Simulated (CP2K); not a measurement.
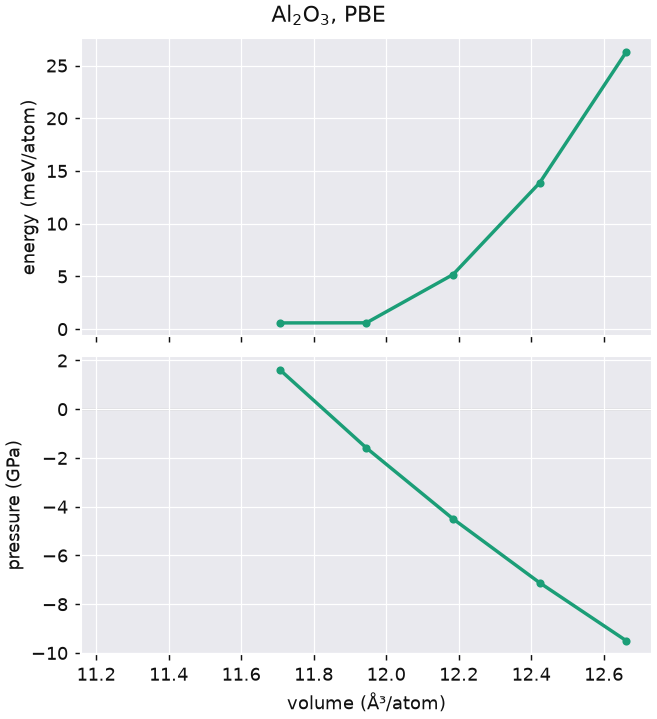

The plot gives the computed energy and pressure against volume for Al₂O₃, space group P-3m1 (No. 164).

Cell as given: a = 3.017 Å, b = 3.017 Å, c = 7.575 Å, α = 90.00°, β = 90.00°, γ = 120.00°; 5 atoms.

Calculation (CP2K 2026.2): DFT in Gaussian orbitals with a plane-wave density, no spin polarisation; energies at scaled volumes of the given cell, shape and fractions fixed, counted from the fit's minimum, third-order Birch-Murnaghan fit. Level: PBE.

- k mesh: 10×10×4
- occupations: Fermi–Dirac
- smearing width: 0.05 eV
- potentials: GTH PBE with UZH TZVP basis
- density cutoff: 8163 eV
- program settings: ngrids 5, basis sets Al TZVP-MOLOPT-PBE-GTH-q3, basis sets O TZVP-MOLOPT-PBE-GTH-q6, cutoff ry 600 Ry, rel cutoff ry 60 Ry

The points at volume 11.23 Å³/atom and 11.47 Å³/atom are left out of the plot. What values does the calculation give there?

```
volume (Å³/atom)  energy (meV/atom)  pressure (GPa)
           11.23              16.22            9.11
           11.47               5.62            5.18
```

Caveats: shape and atomic fractions are frozen while scaling, which makes layered, chain and framework solids too stiff.

The PBE equation of state behind this (5 atoms in its input) needed 9.1 min of wall time on 3 threads of Arm Neoverse N1. The host was shared with other jobs, which can slow a run.
